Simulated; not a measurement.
# AlB (triplet): inputs that go wrong

2 inputs are run for AlB (triplet) as typed; the log has to tell whether the result can be used and what must change.

Computed with an electronic-structure code, Gaussian basis. Level: the settings change from run to run.

16 further runs of the same task are left out: 4 that didn't finish, 12 set aside as unsound or not needed.

### 1 The geometry

The geometry is a PBE0/def2-TZVP stationary point (not a proven minimum) of the parent state, kept for this charge and spin.

2 atoms, charge 0, spin multiplicity 3.

Atoms are counted from 1 here; the program's logs count them from 0.

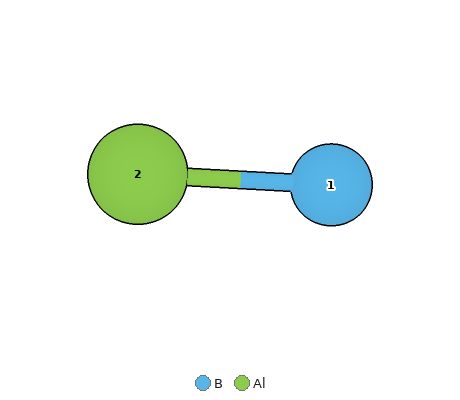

The structure; boron blue, aluminium green; atoms are numbered from 1 in the order of the file.

### 2 Try 1

The input, in.yaml:

```yaml
crystal:
  periodic: [false, false, false]
  atoms:
    - {symbol: B, position_ang: [0.000000, 0.000000, 0.000000]}
    - {symbol: Al, position_ang: [0.000000, 0.000000, 2.080524]}
basis:
  gaussian: {orbitals: cc-pVDZ}
magnetization: {spin_polarized: false, initial_magnetization: 2}
correlation: {method: fic_mrcisd_q, electrons: outside_noble_gas}
accuracy: high
```

Command:

```sh
$ dft run in.yaml --threads 1 --pin off --events-out ev --progress --plain --max-ram 2176MiB
```

The log of the run:

```text
Error: this correlation method needs an active space: name one as the reference
```

Run time: 0.03 s. Hardware: 1 thread of Arm Neoverse V1, shared host.

What is wrong: The run was refused. This method needs an active space and has none. Fix: add an active_space block.

### 3 Try 2

The input, in.yaml:

```yaml
crystal:
  periodic: [false, false, false]
  atoms:
    - {symbol: B, position_ang: [0.000000, 0.000000, 0.000000]}
    - {symbol: Al, position_ang: [0.000000, 0.000000, 2.080524]}
basis:
  gaussian: {orbitals: cc-pVDZ, fitting: {mean_field: def2-universal-jkfit}}
magnetization: {spin_polarized: false, initial_magnetization: 2}
correlation: {method: sc_nevpt2, electrons: outside_noble_gas, active_space: {window: {electrons: 2, orbitals: 1}}}
```

Launched as before.

The log of the run:

```text
Functional definition: HF
  name "HF"
  cite "Fock, Z. Phys. 61, 126 (1930) doi:10.1007/BF01340294"
  parent pbe
  exchange = exact_x
  correlation = 0
203 factors; integrals over basis functions are off by at most 5.1e-2 eV
mean field evaluation 1: about -7249.3620 eV, gradient 4.0e0 eV
mean field evaluation 2: about -7249.6330 eV, gradient 2.1e0 eV
mean field evaluation 4: about -7249.7826 eV, gradient 7.7e-1 eV
mean field evaluation 8: about -7249.8414 eV, gradient 3.5e-1 eV
mean field evaluation 16: about -7250.2717 eV, gradient 4.5e-2 eV
mean field evaluation 32: about -7247.3225 eV, gradient 1.3e-2 eV
mean field evaluation 64: about -7249.7726 eV, gradient 1.4e0 eV
mean field evaluation 96: about -7250.1680 eV, gradient 3.1e0 eV
mean field -7250.27182321 eV, -266.4425750922 hartree, gradient 1.2e-6 eV, S^2 2.000000; 15 other end points of the search recorded, 0 dependent functions left out
reference -7250.27182321 eV, -266.4425750922 hartree; 10, 8 occupied and 22, 24 virtual orbitals, 203 factors
Error: 2 electrons in 1 orbitals form no window around the highest filled level of the reference
```

Run time: 0.54 s. Hardware: 1 thread of Arm Neoverse V1, shared host.

Diagnosis: The run stopped with an error. The active window can't be built from these electrons and orbitals. To mend it, choose counts that fit the spin, the electrons and the basis.

### 4 Summary

```tsv
try	level	ended	cause	time
1	'fic_mrcisd_q'/cc-pVDZ	refused	this method needs an active space and has none	0.03 s
2	NEVPT2(2,1)/cc-pVDZ	stopped by an error	the active window can't be built from these electrons and orbitals	0.54 s
```

1 refused, 1 stopped by an error.
